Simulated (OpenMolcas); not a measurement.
Multiconfigurational calculation for Cu³⁺

- system: Cu³⁺, among 6 point charges of −2 e at 2.09 Å, octahedron (Oh), whose field is part of the energies.
- method: state-averaged CASSCF, active space 8 electrons in the shell 3d, basis ANO-RCC-VDZP, DKH2 scalar Hamiltonian, spin-orbit coupling by RASSI with atomic mean-field integrals (OpenMolcas)

Input file:
```
&GATEWAY
Coord
1

Cu 0.0 0.0 0.0
Basis=ANO-RCC-VDZP
Group=XYZ
NoMove
AngMom=0.0 0.0 0.0
AMFI
XField
3 Angstrom 0
2.090000 0.000000 0.000000 -2.000000
0.000000 2.090000 0.000000 -2.000000
0.000000 0.000000 2.090000 -2.000000
&SEWARD
&RASSCF
FileOrb=start.orb
Symmetry=1
Spin=3
nActEl=8 0 0
Inactive=3 6
Ras2=5 0
CIRoot=10 10 1
SDav=10
CIMx=300
Iter=120 100
PrWF=0.3
OrbListing=Nothing
MaxOrb=0
>>> COPY $Project.JobIph JOB001
&RASSCF
FileOrb=start.orb
Symmetry=1
Spin=1
nActEl=8 0 0
Inactive=3 6
Ras2=5 0
CIRoot=15 15 1
SDav=15
CIMx=300
Iter=120 100
PrWF=0.3
OrbListing=Nothing
MaxOrb=0
>>> COPY $Project.JobIph JOB002
&RASSI
NrOfJobIphs=2 10 15
1 2 3 4 5 6 7 8 9 10
1 2 3 4 5 6 7 8 9 10 11 12 13 14 15
IphNames
JOB001
JOB002
EJob
SpinOrbit
DIPRint=1.0
SOCoupling=1000.0
Subsets=2
Property=9
'ANGMOM' 1 'ANGMOM' 2 'ANGMOM' 3 'MLTPL  1' 1 'MLTPL  1' 2 'MLTPL  1' 3
'AMFI' 1 'AMFI' 2 'AMFI' 3
SOProperty=3
'ANGMOM' 1 'ANGMOM' 2 'ANGMOM' 3
```

The file start.orb holds starting orbitals from an earlier step. A driver script formed the levels outside the program, from RASSI's spin-orbit matrix and the active-space energies, averaged over the components of each term or state.

Hardware: 1 thread of Arm Neoverse V1, 24 GiB of memory available, shared host.

Launched with:
```bash
OMP_NUM_THREADS=1 MOLCAS_MEM=1689 MOLCAS_PROJECT=a pymolcas a.inp > a.log  # once for each step of the input, in one work folder
```

The program's output (extracts):
```
--- SEWARD ---
Basis set label: CU.ANO-RCC...5S4P2D1F.

      Electronic valence basis set:
      ------------------
      Associated Effective Charge  29.000000 au
      Associated Actual Charge     29.000000 au
      Nuclear Model: Point charge

      Shell  nPrim  nBasis  Cartesian Spherical Contaminant
         s      21       5        X
         p      15       4        X
         d      10       2                 X
         f       6       1                 X
                  Relativistic Douglas-Kroll-Hess integrals:
                    - DKH order of Hamiltonian: 2
                    - DKH order of Properties : 0
                  Atomic mean-field integrals
--- RASSCF ---
Wave function specifications:
      -----------------------------

      Number of closed shell electrons          18
      Number of electrons in active shells       8
      Max number of holes in RAS1 space          0
      Max nr of electrons in RAS3 space          0
      Number of inactive orbitals                9
      Number of active orbitals                  5
      Number of secondary orbitals              20
      Spin quantum number                      1.0
      State symmetry                             1
Orbital specifications:
      -----------------------

      Symmetry species                           1   2
                                                ag  au
      Frozen orbitals                            0   0
      Inactive orbitals                          3   6
      Active orbitals                            5   0
      RAS1 orbitals                              0   0
      RAS2 orbitals                              5   0
      RAS3 orbitals                              0   0
      Secondary orbitals                         7  13
      Deleted orbitals                           0   0
      Number of basis functions                 15  19
      Number of CSFs                            10
      Number of root(s) required                10
      Iter CI   SX   CI       RASSCF       Energy    max ROT     max BLB   max BLB  Level Ln srch  Step   QN
          iter iter root      energy       change     param      element    value   shift minimum  type update
 Nr of preliminary CI iterations:   1
      Total energies have been shifted. Add                -1000.00 au
        1   1    6    0  -659.58488395    0.00E+00  -1.50E-01*   8  15 1  7.71E-01*  0.00   0.00    SX    NO
        2   1    6    0  -659.88971166   -3.05E-01*  7.97E-02    4  10 2  4.85E-01*  0.06   0.00    SX    NO
        3   1    5    0  -659.94048831   -5.08E-02* -6.30E-02    4  10 2 -2.77E-01*  0.00   0.00    SX    NO
        4   1    5    0  -659.96476928   -2.43E-02*  5.00E-02    6  12 2  2.24E-01*  0.00   0.00    SX    NO
        5   1    5    0  -659.97518853   -1.04E-02*  2.04E-02    6  12 2 -1.79E-01*  0.00   0.55    LS   YES
        6   1    5    0  -659.99798875   -2.28E-02* -2.46E-03    6  13 1  1.62E-02*  0.00   1.10    QN   YES
        7   1    4    0  -659.99819588   -2.07E-04*  7.01E-05    4  10 2  1.02E-03*  0.00   0.97    QN   YES
        8   1    3    0  -659.99819625   -3.69E-07* -1.08E-05    5  11 2  7.99E-05   0.00   1.05    QN   YES
        9   1    3    0  -659.99819625   -3.31E-09  -2.06E-06    8  15 1  8.32E-06   0.00   1.10    QN   YES
      Convergence after  9 iterations
       10   1    3    0  -659.99819625   -4.05E-11  -2.06E-06    6  13 1  6.15E-07   0.00   1.10    QN   YES
      Natural orbitals and occupation numbers for root  1
      sym 1:   2.000000   2.000000   1.000000   2.000000   1.000000
      Natural orbitals and occupation numbers for root  2
      sym 1:   2.000000   1.908230   1.908230   1.091770   1.091770
      Natural orbitals and occupation numbers for root  3
      sym 1:   1.662919   1.337081   1.337081   2.000000   1.662919
::    RASSCF root number  1 Total energy:  -1660.04079499
::    RASSCF root number  2 Total energy:  -1660.03038767
::    RASSCF root number  3 Total energy:  -1660.03038767
::    RASSCF root number  4 Total energy:  -1660.03038767
::    RASSCF root number  5 Total energy:  -1660.02215634
::    RASSCF root number  6 Total energy:  -1660.02215634
::    RASSCF root number  7 Total energy:  -1660.02215634
::    RASSCF root number  8 Total energy:  -1659.92784518
::    RASSCF root number  9 Total energy:  -1659.92784518
::    RASSCF root number 10 Total energy:  -1659.92784518
--- RASSCF ---
Wave function specifications:
      -----------------------------

      Number of closed shell electrons          18
      Number of electrons in active shells       8
      Max number of holes in RAS1 space          0
      Max nr of electrons in RAS3 space          0
      Number of inactive orbitals                9
      Number of active orbitals                  5
      Number of secondary orbitals              20
      Spin quantum number                      0.0
      State symmetry                             1
Orbital specifications:
      -----------------------

      Symmetry species                           1   2
                                                ag  au
      Frozen orbitals                            0   0
      Inactive orbitals                          3   6
      Active orbitals                            5   0
      RAS1 orbitals                              0   0
      RAS2 orbitals                              5   0
      RAS3 orbitals                              0   0
      Secondary orbitals                         7  13
      Deleted orbitals                           0   0
      Number of basis functions                 15  19
      Number of CSFs                            15
      Number of root(s) required                15
      Iter CI   SX   CI       RASSCF       Energy    max ROT     max BLB   max BLB  Level Ln srch  Step   QN
          iter iter root      energy       change     param      element    value   shift minimum  type update
 Nr of preliminary CI iterations:   1
      Total energies have been shifted. Add                -1000.00 au
        1   1    3    0  -659.90148634    0.00E+00   3.27E-03    7  14 1 -1.24E-02*  0.00   0.00    SX    NO
        2   1    5    0  -659.90156418   -7.78E-05*  2.09E-03    6  10 2 -1.10E-02*  0.00   0.00    SX    NO
        3   1    5    0  -659.90158348   -1.93E-05*  1.87E-03    6  10 2  7.75E-03*  0.00   0.00    SX    NO
        4   1    5    0  -659.90159634   -1.29E-05*  1.57E-03    6  10 2 -6.79E-03*  0.00   0.00    SX    NO
        5   1    4    0  -659.90160564   -9.30E-06* -7.15E-04    6  10 2  5.71E-03*  0.00   0.54    LS   YES
        6   1    3    0  -659.90162901   -2.34E-05* -3.41E-06    7  14 1 -2.07E-05   0.00   1.00    QN   YES
        7   1    2    0  -659.90162901   -4.03E-10  -1.91E-07    6  10 2 -2.39E-06   0.00   1.05    QN   YES
      Convergence after  7 iterations
        8   1    2    0  -659.90162901   -1.82E-12  -1.91E-07    6  10 2 -2.52E-07   0.00   1.05    QN   YES
      Natural orbitals and occupation numbers for root  1
      sym 1:   1.735727   1.745203   1.259578   1.999913   1.259578
      Natural orbitals and occupation numbers for root  2
      sym 1:   1.918169   1.908692   1.259578   1.653982   1.259578
      Natural orbitals and occupation numbers for root  3
      sym 1:   1.528643   1.413844   1.956926   1.464524   1.636062
::    RASSCF root number  1 Total energy:  -1659.95032577
::    RASSCF root number  2 Total energy:  -1659.95032577
::    RASSCF root number  3 Total energy:  -1659.94367723
::    RASSCF root number  4 Total energy:  -1659.94367723
::    RASSCF root number  5 Total energy:  -1659.94367723
::    RASSCF root number  6 Total energy:  -1659.90268561
::    RASSCF root number  7 Total energy:  -1659.90060340
::    RASSCF root number  8 Total energy:  -1659.90060340
::    RASSCF root number  9 Total energy:  -1659.90060340
::    RASSCF root number 10 Total energy:  -1659.89756057
::    RASSCF root number 11 Total energy:  -1659.89756057
::    RASSCF root number 12 Total energy:  -1659.89489707
::    RASSCF root number 13 Total energy:  -1659.89489707
::    RASSCF root number 14 Total energy:  -1659.89489707
::    RASSCF root number 15 Total energy:  -1659.70844376
--- RASSI ---
SPIN-FREE ENERGIES:
  (Shifted by EMIN (a.u.) =      -1660.0407949903)

 SF State       Relative EMIN(au)   Rel lowest level(eV)    D:o, cm**(-1)      L_eff

     1             0.0000000000        0.0000000000              0.0000         3.0
     2             0.0104073217        0.2831976503           2284.1431         3.0
     3             0.0104073217        0.2831976503           2284.1431         3.0
     4             0.0104073217        0.2831976503           2284.1431         3.0
     5             0.0186386506        0.5071835218           4090.7110         3.0
     6             0.0186386506        0.5071835218           4090.7110         3.0
     7             0.0186386506        0.5071835218           4090.7110         3.0
    11             0.0904692214        2.4617929273          19855.6990         2.1
    12             0.0904692214        2.4617929273          19855.6990         2.1
    13             0.0971177577        2.6427088168          21314.8841         2.0
    14             0.0971177577        2.6427088168          21314.8841         2.0
    15             0.0971177577        2.6427088168          21314.8841         2.0
    10             0.1129498125        3.0735209732          24789.6185         1.0
     8             0.1129498125        3.0735209732          24789.6185         1.0
     9             0.1129498125        3.0735209732          24789.6185         1.0
    16             0.1381093755        3.7581475607          30311.5043         4.0
    17             0.1401915896        3.8148074932          30768.4974         4.0
    18             0.1401915896        3.8148074932          30768.4974         4.0
    19             0.1401915896        3.8148074932          30768.4974         4.0
    20             0.1432344189        3.8976070957          31436.3213         3.9
    21             0.1432344189        3.8976070957          31436.3213         3.9
    22             0.1458979157        3.9700845358          32020.8913         4.0
    23             0.1458979157        3.9700845358          32020.8913         4.0
    24             0.1458979157        3.9700845358          32020.8913         4.0
    25             0.3323512337        9.0437377908          72942.6645         0.0
     Dipole printing threshold changed to   1.00000000E+00
Eigenvalues of complex Hamiltonian:
   -----------------------------------
  (Shifted by EMIN (a.u.) =      -1660.0407949903)

 SO State       Relative EMIN(au)   Rel lowest level(eV)    D:o, cm**(-1)     J-value

     1            -0.0028936973        0.0000000000              0.0000         2.9
     2            -0.0028936973        0.0000000000              0.0000         3.2
     3            -0.0028936973        0.0000000000              0.0000         3.0
     4             0.0058681551        0.2384221509           1923.0043         3.3
     5             0.0058681551        0.2384221509           1923.0043         2.9
     6             0.0070977473        0.2718810596           2192.8686         2.7
     7             0.0070977473        0.2718810596           2192.8686         3.3
     8             0.0070977473        0.2718810596           2192.8686         3.1
     9             0.0120495934        0.4066276568           3279.6732         3.2
    10             0.0123712154        0.4153794361           3350.2611         2.3
    11             0.0123712154        0.4153794361           3350.2611         2.3
    12             0.0123712154        0.4153794361           3350.2611         2.3
    13             0.0125456112        0.4201249891           3388.5366         2.4
    14             0.0175172443        0.5554100175           4479.6839         2.4
    15             0.0175172443        0.5554100175           4479.6839         2.8
    16             0.0175172443        0.5554100175           4479.6839         2.4
    17             0.0231856303        0.7096546589           5723.7508         1.7
    18             0.0231856303        0.7096546589           5723.7508         2.0
    19             0.0231856303        0.7096546589           5723.7508         2.0
    20             0.0244812818        0.7449111314           6008.1135         1.3
    21             0.0244812818        0.7449111314           6008.1135         2.0
    22             0.0895268407        2.5148909591          20283.9635         1.4
    23             0.0895268407        2.5148909591          20283.9635         1.8
    24             0.0950889339        2.6662432249          21504.7019         1.4
    25             0.0950889339        2.6662432249          21504.7019         1.8
    26             0.0950889339        2.6662432249          21504.7019         1.5
    27             0.1124102097        3.1375791493          25306.2825         1.0
    28             0.1124102097        3.1375791493          25306.2825         2.0
    29             0.1133580582        3.1633714211          25514.3112         1.8
    30             0.1133580582        3.1633714211          25514.3112         1.8
    31             0.1133580582        3.1633714211          25514.3112         1.1
    32             0.1151010415        3.2108004150          25896.8518         0.7
    33             0.1151010415        3.2108004150          25896.8518         0.6
    34             0.1151010415        3.2108004150          25896.8518         1.0
    35             0.1167342949        3.2552435034          26255.3095         0.0
    36             0.1382595035        3.8409742683          30979.5467         3.2
    37             0.1403330517        3.8973983884          31434.6379         3.5
    38             0.1403330517        3.8973983884          31434.6379         3.3
    39             0.1403330517        3.8973983884          31434.6379         2.7
    40             0.1434129378        3.9812063585          32110.5948         3.5
    41             0.1434129378        3.9812063585          32110.5948         2.8
Weights of the five most important spin-orbit-free states for each spin-orbit state.

 SO State  Total energy (au)           Spin-free states, spin, and weights
 -------------------------------------------------------------------------------------------------------
    1        -0.002894       1 1.0  0.8262    4 1.0  0.0767    3 1.0  0.0500    2 1.0  0.0409    5 1.0  0.0022
    2        -0.002894       1 1.0  0.8262    4 1.0  0.0777    2 1.0  0.0495    3 1.0  0.0404    7 1.0  0.0019
    3        -0.002894       1 1.0  0.8262    3 1.0  0.0772    2 1.0  0.0772    4 1.0  0.0132    7 1.0  0.0024
    4         0.005868       4 1.0  0.4078    3 1.0  0.3636    6 1.0  0.0800    2 1.0  0.0586    7 1.0  0.0540
    5         0.005868       2 1.0  0.4947    3 1.0  0.1897    4 1.0  0.1455    5 1.0  0.0778    7 1.0  0.0584
    6         0.007098       4 1.0  0.3729    3 1.0  0.2146    2 1.0  0.2018    6 1.0  0.0845    5 1.0  0.0762
    7         0.007098       3 1.0  0.3753    2 1.0  0.3561    5 1.0  0.0911    7 1.0  0.0631    4 1.0  0.0579
    8         0.007098       4 1.0  0.3585    2 1.0  0.2314    3 1.0  0.1994    7 1.0  0.0976    6 1.0  0.0697
    9         0.012050       5 1.0  0.3329    6 1.0  0.3329    7 1.0  0.3329   16 0.0  0.0012    9 1.0  0.0000
   10         0.012371       4 1.0  0.3518    3 1.0  0.2032    1 1.0  0.1652    2 1.0  0.1512    5 1.0  0.0466
   11         0.012371       4 1.0  0.3522    2 1.0  0.2039    1 1.0  0.1652    3 1.0  0.1500    6 1.0  0.0473
   12         0.012371       3 1.0  0.3530    2 1.0  0.3511    1 1.0  0.1652    7 1.0  0.0471    6 1.0  0.0415
```

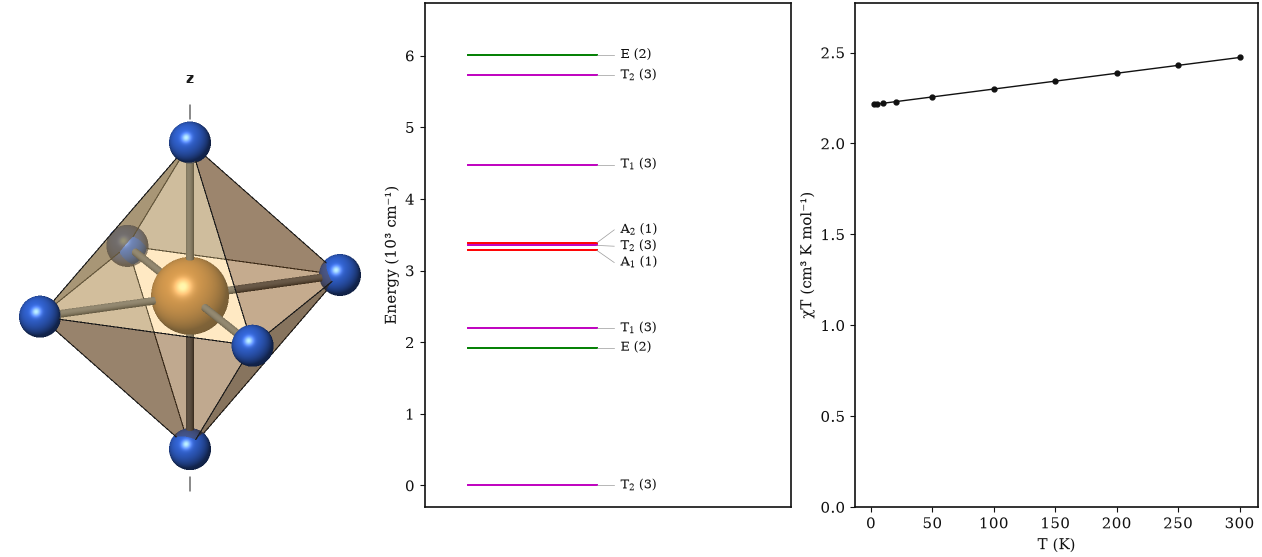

Fig. 1: Cu³⁺ (3d⁸) among 6 point charges of −2 e at 2.09 Å, arranged as: octahedron (Oh), with its levels and susceptibility. Labels give the representation in O, Td, D4 or D3 as the site allows (double group for half-integer spin) where it could be assigned and, in brackets, the degeneracy; spin-free states, where drawn, share the zero of the spin-orbit levels. Powder susceptibility by Van Vleck's formula. The ground level is T₂, 3-fold degenerate, 100 % from states of spin multiplicity 3. The next level lies at 1,920 cm⁻¹ (E). χT is 2.21 cm³ K mol⁻¹ at 2 K and 2.47 at 300 K, an effective moment of 4.45 μB.

Results in brief:

- outcome: converged
- energy of the lowest spin-free term: −1660.04079 hartree
- energy of the lowest spin-orbit level: −1660.04369 hartree
- largest spread among components of a term: 0.0 cm⁻¹
- wall time: 5.3 s

Remarks:

Without dynamic correlation the splittings between terms come out too large, often by 20 to 50 %. To bear in mind: point charges lack covalency, field too small at true ligand charges.
